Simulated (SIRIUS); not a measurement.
```
CELL_PARAMETERS angstrom
3.49446 0.00000 0.00000
0.00000 3.49446 0.00000
0.00000 0.00000 6.11629
ATOMIC_POSITIONS crystal
Pt 0.00000 0.50000 0.00000
Pt 0.50000 0.00000 0.50000
S 0.00000 0.00000 0.25000
S 0.00000 0.00000 0.75000
```

Space group P4₂/mmc; a structure from a database of computed crystals, not necessarily the ambient phase.

Computed with Kohn-Sham DFT of a periodic cell, WC, all-electron FP-LAPW (SIRIUS 7.12.0).

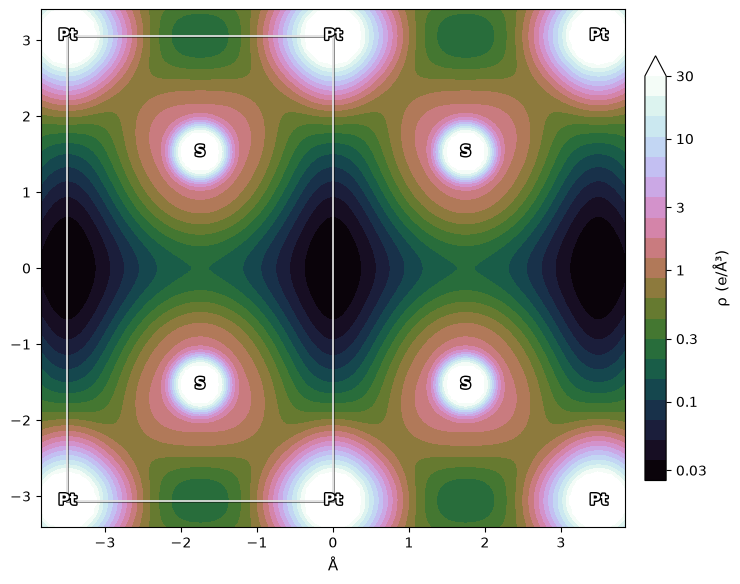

PtS. Total electron density on the (100) plane of the conventional cell.

The calculation treats all electrons.

Question: What does the map show?

Answer:
- The plane passes through Pt and S nuclei.
- Pt–S (2.32 Å): ρ at the midpoint is about 0.73 e/Å³.
- Between the atoms the lowest density in this plane is 0.03 e/Å³.

Question: Does the calculation give a band gap?

Answer: It is gapped, with a Kohn–Sham gap of 0.93 eV on the k-point mesh (the band edges may lie off the mesh, which would make the gap smaller).

Cost: the WC single point behind this (4 atoms in its input) needed 3.8 min on one thread of Arm Neoverse V1. The host was shared, so the time is rough.
